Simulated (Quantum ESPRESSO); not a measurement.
# Monolayer T-HfS2: surface electronic structure, part 3 of 6

How far below the vacuum do the levels of monolayer T-HfS2 lie, and where along the normal do they sit?

Quantum ESPRESSO 7.5; DFT, PBEsol, plane waves, ultrasoft GBRV pseudopotentials, scalar-relativistic (the session's first sound run).

So far, ionisation potential, upper face (eV): step 4 (planar potential and vacuum level) 6.43.

### Step 5. Bands by layer

The bands are solved at chosen points on the fixed potential, and their plane-wave coefficients give each state's share by layer.

Contents of bands.in:

```
&control
  calculation = 'bands'
  prefix = 'pes'
  outdir = './tmp'
  pseudo_dir = './pp'
  verbosity = 'high'
/
&system
  ibrav = 0
  nat = 3
  ntyp = 2
  ecutwfc = 40.0
  ecutrho = 200.0
  occupations = 'smearing'
  nbnd = 20
  smearing = 'fd'
  degauss = 0.00147
/
&electrons
  conv_thr = 1.8e-08
  mixing_beta = 0.3
  electron_maxstep = 120
  mixing_mode = 'local-TF'
  diago_full_acc = .true.
/
ATOMIC_SPECIES
S 32.0600 s_pbesol_v1.4.uspp.F.UPF
Hf 178.4900 hf_pbesol_v1.uspp.F.UPF
CELL_PARAMETERS angstrom
 3.639663910 0.000000000 0.000000000
 -1.819831950 3.152039930 0.000000000
 0.000000000 0.000000000 17.858804400
ATOMIC_POSITIONS crystal
S 0.333333330 0.666666670 0.579537570
Hf 0.000000000 0.000000000 0.500000000
S 0.666666670 0.333333330 0.420462430
K_POINTS crystal
48
 0.33333333 0.33333333 0.00000000 1
 0.31666667 0.31666667 0.00000000 1
 0.30000000 0.30000000 0.00000000 1
 0.28333333 0.28333333 0.00000000 1
 0.26666667 0.26666667 0.00000000 1
 0.25000000 0.25000000 0.00000000 1
 ! [... 40 more points ...]
 0.36666667 0.26666667 0.00000000 1
 0.35000000 0.30000000 0.00000000 1
```

Launch:

```
$ OMP_NUM_THREADS=1 mpirun -n 4 pw.x -nk 4 -in bands.in > bands.out
```

What it wrote:

```text
[banner, memory and clock lines left out]
Program PWSCF v.7.5 starts

          URL

     Atomic positions and unit cell read from directory:
     ./tmp/pes.save/

     Message from routine setup:
     using ibrav=0 with symmetry is DISCOURAGED, use correct ibrav instead

     G-vector sticks info

     bravais-lattice index     =            0
     lattice parameter (alat)  =       6.8780  a.u.
     unit-cell volume          =    1382.6173 (a.u.)^3
     number of atoms/cell      =            3
     number of atomic types    =            2
     number of electrons       =        24.00
     number of Kohn-Sham states=           20
     kinetic-energy cutoff     =      40.0000  Ry
     charge density cutoff     =     200.0000  Ry
     Exchange-correlation= SLA  PW   PSX  PSC
                           (   1   4  10   8   0   0   0)

     celldm(1)=   6.877968  celldm(2)=   0.000000  celldm(3)=   0.000000
     celldm(4)=   0.000000  celldm(5)=   0.000000  celldm(6)=   0.000000

     crystal axes: (cart. coord. in units of alat)
               a(1) = (   1.000000   0.000000   0.000000 )
               a(2) = (  -0.500000   0.866025   0.000000 )
               a(3) = (   0.000000   0.000000   4.906718 )

     reciprocal axes: (cart. coord. in units 2 pi/alat)
               b(1) = (  1.000000  0.577351 -0.000000 )
               b(2) = (  0.000000  1.154701  0.000000 )
               b(3) = (  0.000000 -0.000000  0.203802 )

     PseudoPot. # 1 for S  read from file:
     ./pp/s_pbesol_v1.4.uspp.F.UPF
     Pseudo is Ultrasoft + core correction, Zval =  6.0
     Generated by new atomic code, or converted to UPF format
     Using radial grid of  907 points,  6 beta functions with:
                l(1) =   0
                l(2) =   0
                l(3) =   1
                l(4) =   1
                l(5) =   2
                l(6) =   2
     Q(r) pseudized with  8 coefficients,  rinner =    1.300   1.300   1.300
                                                       1.300   1.300

     PseudoPot. # 2 for Hf read from file:
     ./pp/hf_pbesol_v1.uspp.F.UPF
     Pseudo is Ultrasoft + core correction, Zval = 12.0
     Generated by new atomic code, or converted to UPF format
     Using radial grid of  921 points,  8 beta functions with:
                l(1) =   0
                l(2) =   0
                l(3) =   0
                l(4) =   1
                l(5) =   1
                l(6) =   2
                l(7) =   2
                l(8) =   3
     Q(r) pseudized with  6 coefficients,  rinner =    1.200   1.200   1.200
                                                       1.200   1.200   1.200
                                                       1.200

     atomic species   valence    mass     pseudopotential
     S                 6.00    32.06000     S ( 1.00)
     Hf               12.00   178.49000     Hf( 1.00)

     12 Sym. Ops., with inversion, found

                                    s                        frac. trans.

      isym =  1     identity

 cryst.   s( 1) = (     1          0          0      )
                  (     0          1          0      )
                  (     0          0          1      )

 cart.    s( 1) = (  1.0000000 -0.0000000  0.0000000 )
                  (  0.0000000  1.0000000  0.0000000 )
                  (  0.0000000  0.0000000  1.0000000 )

      isym =  2     180 deg rotation - cart. axis [1,0,0]

 cryst.   s( 2) = (     1          0          0      )
                  (    -1         -1          0      )
                  (     0          0         -1      )

 cart.    s( 2) = (  1.0000000 -0.0000000  0.0000000 )
                  (  0.0000000 -1.0000000  0.0000000 )
                  (  0.0000000  0.0000000 -1.0000000 )

      isym =  3     120 deg rotation - cryst. axis [0,0,1]

 cryst.   s( 3) = (     0          1          0      )
                  (    -1         -1          0      )
                  (     0          0          1      )

 cart.    s( 3) = ( -0.5000000 -0.8660258  0.0000000 )
                  (  0.8660250 -0.5000000  0.0000000 )
                  (  0.0000000  0.0000000  1.0000000 )

      isym =  4     120 deg rotation - cryst. axis [0,0,-1]

 cryst.   s( 4) = (    -1         -1          0      )
                  (     1          0          0      )
                  (     0          0          1      )

 cart.    s( 4) = ( -0.5000000  0.8660258  0.0000000 )
                  ( -0.8660250 -0.5000000  0.0000000 )
                  (  0.0000000  0.0000000  1.0000000 )

      isym =  5     180 deg rotation - cryst. axis [0,1,0]

 cryst.   s( 5) = (    -1         -1          0      )
[...]
cart.    s( 5) = ( -0.5000000 -0.8660258  0.0000000 )
[...]
isym =  6     180 deg rotation - cryst. axis [1,1,0]

 cryst.   s( 6) = (     0          1          0      )
[...]
cart.    s( 6) = ( -0.5000000  0.8660258  0.0000000 )
[...]
isym =  7     inversion

 cryst.   s( 7) = (    -1          0          0      )
[...]
cart.    s( 7) = ( -1.0000000  0.0000000  0.0000000 )
[...]
isym =  8     inv. 180 deg rotation - cart. axis [1,0,0]

 cryst.   s( 8) = (    -1          0          0      )
[...]
cart.    s( 8) = ( -1.0000000  0.0000000  0.0000000 )
[...]
isym =  9     inv. 120 deg rotation - cryst. axis [0,0,1]

 cryst.   s( 9) = (     0         -1          0      )
[...]
cart.    s( 9) = (  0.5000000  0.8660258  0.0000000 )
[...]
isym = 10     inv. 120 deg rotation - cryst. axis [0,0,-1]

 cryst.   s(10) = (     1          1          0      )
[...]
cart.    s(10) = (  0.5000000 -0.8660258  0.0000000 )
[...]
isym = 11     inv. 180 deg rotation - cryst. axis [0,1,0]

 cryst.   s(11) = (     1          1          0      )
                  (     0         -1          0      )
                  (     0          0          1      )

 cart.    s(11) = (  0.5000000  0.8660258  0.0000000 )
                  (  0.8660250 -0.5000000  0.0000000 )
                  (  0.0000000  0.0000000  1.0000000 )

      isym = 12     inv. 180 deg rotation - cryst. axis [1,1,0]

 cryst.   s(12) = (     0         -1          0      )
                  (    -1          0          0      )
                  (     0          0          1      )

 cart.    s(12) = (  0.5000000 -0.8660258  0.0000000 )
                  ( -0.8660250 -0.5000000  0.0000000 )
                  (  0.0000000  0.0000000  1.0000000 )

   Cartesian axes

     site n.     atom                  positions (alat units)
[...]
k(    8) = (   0.2166667   0.3752779   0.0000000), wk =   0.0416667
        k(    9) = (   0.2000000   0.3464103   0.0000000), wk =   0.0416667
        k(   10) = (   0.1833333   0.3175428   0.0000000), wk =   0.0416667
        k(   11) = (   0.1666667   0.2886753   0.0000000), wk =   0.0416667
        k(   12) = (   0.1500000   0.2598077   0.0000000), wk =   0.0416667
        k(   13) = (   0.1333333   0.2309402   0.0000000), wk =   0.0416667
        k(   14) = (   0.1166667   0.2020727   0.0000000), wk =   0.0416667
        k(   15) = (   0.1000000   0.1732052   0.0000000), wk =   0.0416667
        k(   16) = (   0.0833333   0.1443376   0.0000000), wk =   0.0416667
[...]
cryst. coord.
[...]
k(   41) = (   0.4666667   0.0666667   0.0000000), wk =   0.0416667
        k(   42) = (   0.4500000   0.1000000   0.0000000), wk =   0.0416667
        k(   43) = (   0.4333333   0.1333333   0.0000000), wk =   0.0416667
        k(   44) = (   0.4166667   0.1666667   0.0000000), wk =   0.0416667
        k(   45) = (   0.4000000   0.2000000   0.0000000), wk =   0.0416667
        k(   46) = (   0.3833333   0.2333333   0.0000000), wk =   0.0416667
        k(   47) = (   0.3666667   0.2666667   0.0000000), wk =   0.0416667
        k(   48) = (   0.3500000   0.3000000   0.0000000), wk =   0.0416667

     Dense  grid:    66079 G-vectors     FFT dimensions: (  32,  32, 160)

     Smooth grid:    47145 G-vectors     FFT dimensions: (  27,  27, 135)

     Dynamical RAM for                 wfc:       1.80 MB

     Dynamical RAM for     wfc (w. buffer):       1.80 MB

     Dynamical RAM for           str. fact:       2.02 MB

     Dynamical RAM for           local pot:       0.00 MB

     Dynamical RAM for          nlocal pot:       5.59 MB

     Dynamical RAM for                qrad:       5.45 MB

     Dynamical RAM for          rho,v,vnew:       6.77 MB

     Dynamical RAM for           G-vectors:       4.14 MB

     Dynamical RAM for          h,s,v(r/c):       0.07 MB

     Dynamical RAM for          <psi|beta>:       0.02 MB

     Dynamical RAM for                 psi:       3.61 MB

     Dynamical RAM for                hpsi:       3.61 MB

     Dynamical RAM for                spsi:       3.61 MB

     Dynamical RAM for      wfcinit/wfcrot:       3.61 MB

     Dynamical RAM for           addusdens:      96.54 MB

     Check: negative core charge=   -0.000015

     The potential is recalculated from file :
     ./tmp/pes.save/charge-density

     negative rho (up, down):  1.107E-01 0.000E+00
     Starting wfcs are   21 randomized atomic wfcs

     Band Structure Calculation
     Davidson diagonalization with overlap

     Computing kpt #:     1  of    12 on this pool

     Computing kpt #:     2  of    12 on this pool

     Computing kpt #:     3  of    12 on this pool

     Computing kpt #:     4  of    12 on this pool

     Computing kpt #:     5  of    12 on this pool

     Computing kpt #:     6  of    12 on this pool

     Computing kpt #:     7  of    12 on this pool

     Computing kpt #:     8  of    12 on this pool

     Computing kpt #:     9  of    12 on this pool

     Computing kpt #:    10  of    12 on this pool

     Computing kpt #:    11  of    12 on this pool

     Computing kpt #:    12  of    12 on this pool

     ethr =  7.50E-11,  avg # of iterations = 64.3

     End of band structure calculation

          k = 0.3333 0.5774 0.0000 (  5907 PWs)   bands (ev):

   -63.8244 -32.5320 -32.5320 -32.4690 -13.3569 -13.3569  -5.7875  -5.4710
    -5.4710  -3.8160  -3.8160  -3.7477   0.7016   1.6666   1.6666   3.9706
     3.9706   6.0320   7.0030   7.1952

          k = 0.3167 0.5485 0.0000 (  5899 PWs)   bands (ev):

   -63.8244 -32.5412 -32.5216 -32.4691 -13.3788 -13.3421  -5.8567  -5.4747
    -5.3720  -3.8890  -3.8272  -3.6660   0.6927   1.5736   1.7623   3.7886
     4.1771   6.0229   6.7999   7.0824

          k = 0.3000 0.5196 0.0000 (  5911 PWs)   bands (ev):

   -63.8245 -32.5485 -32.5112 -32.4696 -13.3985 -13.3449  -5.9538  -5.4713
    -5.2027  -3.9748  -3.8625  -3.5493   0.6774   1.4728   1.8562   3.6343
     4.4018   6.0013   6.5289   6.8786

          k = 0.2833 0.4907 0.0000 (  5907 PWs)   bands (ev):

   -63.8247 -32.5533 -32.5007 -32.4704 -13.4155 -13.3679  -6.0180  -5.4644
    -5.0264  -4.0407  -3.9228  -3.4227   0.6624   1.3674   1.9320   3.5169
     4.6181   5.9717   6.2650   6.6341

          k = 0.2667 0.4619 0.0000 (  5923 PWs)   bands (ev):

   -63.8249 -32.5554 -32.4904 -32.4716 -13.4292 -13.4121  -6.0377  -5.4580
    -4.8597  -4.0777  -4.0055  -3.2886   0.6445   1.2601   1.9897   3.4307
     4.7799   5.9259   6.0406   6.3854

          k = 0.2500 0.4330 0.0000 (  5937 PWs)   bands (ev):

   -63.8252 -32.5548 -32.4811 -32.4723 -13.4774 -13.4394  -6.0110  -5.4549
    -4.7139  -4.1033  -4.0798  -3.1489   0.6168   1.1528   2.0411   3.3565
     4.8148   5.8182   5.9025   6.1786

          k = 0.2333 0.4041 0.0000 (  5939 PWs)   bands (ev):

   -63.8256 -32.5511 -32.4777 -32.4680 -13.5622 -13.4459  -5.9401  -5.4555
    -4.6051  -4.2000  -4.0443  -3.0065   0.5764   1.0476   2.0980   3.2750
     4.6848   5.5958   5.8414   6.0754

          k = 0.2167 0.3753 0.0000 (  5929 PWs)   bands (ev):

   -63.8260 -32.5446 -32.4794 -32.4592 -13.6637 -13.4487  -5.8311  -5.4577
    -4.5668  -4.2574  -3.9719  -2.8651   0.5270   0.9464   2.1588   3.1817
     4.4460   5.3183   5.7461   6.0280

          k = 0.2000 0.3464 0.0000 (  5921 PWs)   bands (ev):

[...]
4.1639   5.0368   5.5622   5.9465

          k = 0.1833 0.3175 0.0000 (  5925 PWs)   bands (ev):

[...]
3.8753   4.7674   5.3271   5.7661

          k = 0.1667 0.2887 0.0000 (  5891 PWs)   bands (ev):

[...]
3.6032   4.5154   5.0796   5.5414

          k = 0.1500 0.2598 0.0000 (  5895 PWs)   bands (ev):

[...]
3.3659   4.2831   4.8392   5.3058

          k = 0.1333 0.2309 0.0000 (  5893 PWs)   bands (ev):

[...]
3.2281   4.0719   4.6146   5.0676

          k = 0.1167 0.2021 0.0000 (  5873 PWs)   bands (ev):

[...]
3.3333   3.8839   4.4095   4.8293

          k = 0.1000 0.1732 0.0000 (  5857 PWs)   bands (ev):

[...]
3.4246   3.7284   4.2254   4.5940

          k = 0.0833 0.1443 0.0000 (  5843 PWs)   bands (ev):

[...]
3.4399   3.6590   4.0633   4.3695

[...]
k = 0.4667 0.3464 0.0000 (  5926 PWs)   bands (ev):

[...]
4.5517   4.6131   5.5169   6.5316

          k = 0.4500 0.3753 0.0000 (  5897 PWs)   bands (ev):

[...]
4.6047   4.8277   5.5394   6.7282

          k = 0.4333 0.4041 0.0000 (  5919 PWs)   bands (ev):

[...]
4.6508   5.0895   5.5850   6.9429

          k = 0.4167 0.4330 0.0000 (  5899 PWs)   bands (ev):

[...]
4.6603   5.3879   5.6645   7.0015

          k = 0.4000 0.4619 0.0000 (  5901 PWs)   bands (ev):

   -63.8247 -32.5681 -32.4843 -32.4707 -13.5211 -13.2642  -6.3438  -5.3421
    -4.6585  -4.1430  -3.8870  -3.3936   0.3144   1.7086   1.8989   3.6334
     4.6117   5.7127   5.7737   7.0111

          k = 0.3833 0.4907 0.0000 (  5911 PWs)   bands (ev):

   -63.8246 -32.5601 -32.4967 -32.4701 -13.4723 -13.2865  -6.1928  -5.3927
    -4.9150  -4.0648  -3.8727  -3.4731   0.4874   1.6256   1.8629   3.6272
     4.5033   5.8865   6.0551   7.0537

          k = 0.3667 0.5196 0.0000 (  5909 PWs)   bands (ev):

   -63.8245 -32.5514 -32.5092 -32.4695 -13.4260 -13.3100  -6.0311  -5.4312
    -5.1626  -3.9800  -3.8468  -3.5673   0.6149   1.5821   1.8137   3.6836
     4.3478   5.9725   6.4062   7.1279

          k = 0.3500 0.5485 0.0000 (  5903 PWs)   bands (ev):

   -63.8244 -32.5419 -32.5211 -32.4691 -13.3862 -13.3337  -5.8737  -5.4571
    -5.3723  -3.8891  -3.8247  -3.6692   0.6839   1.5973   1.7479   3.8013
     4.1636   6.0190   6.7527   7.1963

     XML data file, pseudopotentials, collected wavefunctions

                                        0.00s GPU  (     862 calls)
```

It took 24 s on 4 MPI ranks of Arm Neoverse V2, shared host; 96 s of CPU time.

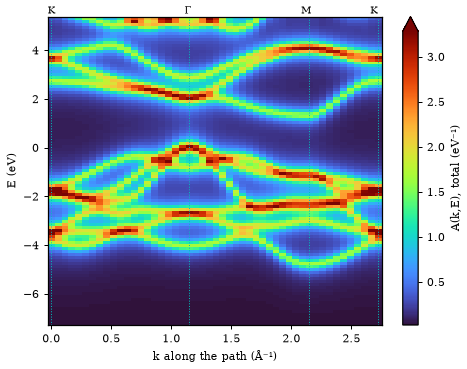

A(k,E), total over k along the path and E. Zero: valence-band maximum.

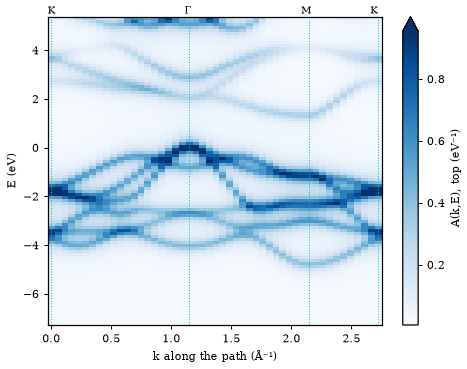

A(k,E), top over k along the path and E. Zero: valence-band maximum.

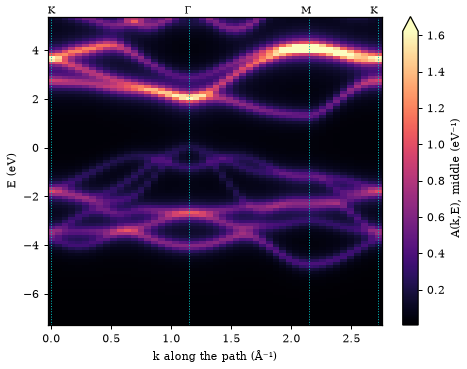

A(k,E), middle over k along the path and E. Zero: valence-band maximum.

Peaks of A(k,E) at the labelled points: for each region the eleven nearest the zero at most, each over 6 % of that point's highest, and the highest may be left out; weight and spread sum the levels within three half widths or 0.3 eV, so near peaks share levels. Peaks of the spectral function, the first 40 of 50 rows:

| point | weight on | E (eV) | A (1/eV) | weight near the peak | rms spread of levels (eV) |
| --- | --- | --- | --- | --- | --- |
| K | total | -3.48 | 3.718 | 3 | 0.149 |
| K | total | -1.78 | 4.725 | 3 | 0.032 |
| K | total | 2.72 | 1.749 | 1 | 0 |
| K | total | 3.68 | 3.282 | 2 | 0 |
| K | top | -3.48 | 0.961 | 0.787 | 0.151 |
| K | top | -1.78 | 1.431 | 0.913 | 0.033 |
| K | top | 2.72 | 0.177 | 0.097 | 0 |
| K | top | 3.68 | 0.412 | 0.25 | 0 |
| K | middle | -3.46 | 0.732 | 0.567 | 0.144 |
| K | middle | -1.8 | 0.973 | 0.607 | 0.02 |
| K | middle | 2.72 | 0.919 | 0.528 | 0 |
| K | middle | 3.68 | 1.772 | 1.085 | 0 |
| Γ | total | -4.04 | 1.682 | 1 | 0 |
| Γ | total | -2.7 | 3.265 | 2 | 0 |
| Γ | total | -0.82 | 1.836 | 1 | 0 |
| Γ | total | 0 | 3.339 | 2 | 0 |
| Γ | total | 2.04 | 3.34 | 2 | 0 |
| Γ | total | 2.86 | 1.835 | 1 | 0 |
| Γ | total | 5.1 | 2.109 | 2 | 0.29 |
| Γ | top | -4.04 | 0.426 | 0.256 | 0 |
| Γ | top | -2.7 | 0.618 | 0.374 | 0 |
| Γ | top | -0.82 | 0.511 | 0.275 | 0 |
| Γ | top | 0 | 1.142 | 0.696 | 0 |
| Γ | top | 2.04 | 0.303 | 0.165 | 0 |
| Γ | top | 2.86 | 0.397 | 0.229 | 0 |
| Γ | top | 5.1 | 0.538 | 0.539 | 0.29 |
| Γ | middle | -4.04 | 0.619 | 0.372 | 0 |
| Γ | middle | -2.7 | 1.072 | 0.661 | 0 |
| Γ | middle | -0.82 | 0.309 | 0.173 | 0 |
| Γ | middle | 0 | 0.211 | 0.107 | 0 |
| Γ | middle | 2.04 | 1.673 | 1.034 | 0 |
| Γ | middle | 2.86 | 0.435 | 0.209 | 0 |
| M | total | -4.78 | 1.643 | 1 | 0 |
| M | total | -3 | 1.93 | 2 | 0.29 |
| M | total | -2.34 | 2.855 | 2 | 0.093 |
| M | total | -1.16 | 2.888 | 2 | 0.079 |
| M | total | 1.32 | 1.645 | 1 | 0 |
| M | total | 4.1 | 3.224 | 2 | 0.003 |
| M | top | -4.78 | 0.401 | 0.243 | 0 |
| M | top | -3 | 0.589 | 0.565 | 0.288 |

States with weight above 0.08 nearest the zero at K of the zone, within the window kept, -4.8 to 5.4 eV (levels that the program groups as degenerate share a row):

| E (eV) | weight, total | weight, top | weight, middle |
| --- | --- | --- | --- |
| -3.78 | 1.00 | 0.28 | 0.17 |
| -3.46 | 2.00 | 0.51 | 0.40 |
| -1.81 | 2.00 | 0.55 | 0.55 |
| -1.74 | 1.00 | 0.36 | 0.06 |
| 2.71 | 1.00 | 0.10 | 0.53 |
| 3.68 | 2.00 | 0.25 | 1.08 |

States with weight above 0.08 nearest the zero at Γ of the zone, within the window kept, -4.8 to 5.4 eV (levels that the program groups as degenerate share a row):

| E (eV) | weight, total | weight, top | weight, middle |
| --- | --- | --- | --- |
| -4.05 | 1.00 | 0.26 | 0.37 |
| -2.70 | 2.00 | 0.37 | 0.66 |
| -0.83 | 1.00 | 0.28 | 0.17 |
| 0.00 | 2.00 | 0.70 | 0.11 |
| 2.03 | 2.00 | 0.17 | 1.03 |
| 2.86 | 1.00 | 0.23 | 0.21 |
| 5.07 | 1.00 | 0.26 | 0.05 |

States with weight above 0.08 nearest the zero at M of the zone, within the window kept, -4.8 to 5.4 eV (levels that the program groups as degenerate share a row):

| E (eV) | weight, total | weight, top | weight, middle |
| --- | --- | --- | --- |
| -4.79 | 1.00 | 0.24 | 0.24 |
| -3.01 | 1.00 | 0.32 | 0.15 |
| -2.43 | 1.00 | 0.25 | 0.17 |
| -2.25 | 1.00 | 0.27 | 0.28 |
| -1.24 | 1.00 | 0.30 | 0.20 |
| -1.08 | 1.00 | 0.31 | 0.12 |
| 1.31 | 1.00 | 0.20 | 0.30 |
| 4.10 | 1.00 | 0.02 | 0.80 |
| 4.10 | 1.00 | 0.04 | 0.69 |

[end of part 3 of 6]

[Logs are printed without paths, hosts, clocks, repeated set-up lines and the standing remarks that a program may print on its own settings, such as how far it seeks lower states.]

[Hosts, paths, dates, database ids (printed as entryN), source tags and the programs' standing remarks are cut or masked in the printed files.]

[Maps of the electrostatic potential energy from the unnamed code leave out the sawtooth potential of an applied field or a dipole correction, so their vacuum need not be flat; work functions include it.]
